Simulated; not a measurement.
# InHO₂ seen along its three axes

InHO₂ (space group Pmn2₁, No. 31); a = 3.294 Å, b = 4.603 Å and c = 5.295 Å. The picture shows the structure after relaxing cell and atoms with r²SCAN.

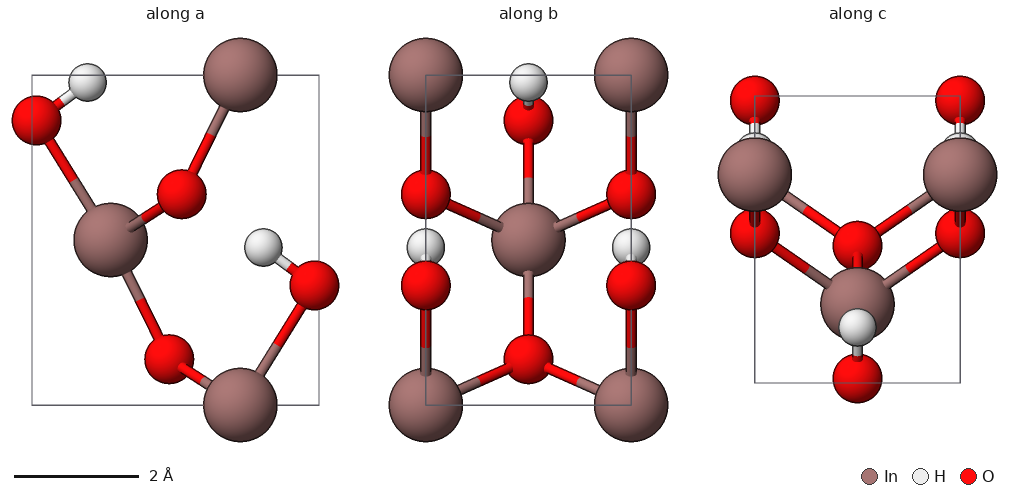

All three outlines are rectangles: b and c (4.60 by 5.29 Å) down a, a and c (3.29 by 5.29 Å) down b and a and b (3.29 by 4.60 Å) down c.

Atoms that lie behind one another merge in such a view: the 14 balls drawn show at 9 places down a, 14 places down b and 12 places down c.

The structure is taken as given: this run doesn't tell whether it is the form that the compound takes at room conditions.

Run time: 28 s on 4 threads of Intel Xeon Platinum 8488C (Sapphire Rapids), shared host (cell relaxation, r2SCAN, InHO2, 8 atoms, k-mesh 8×6×5, cutoff 500 eV).
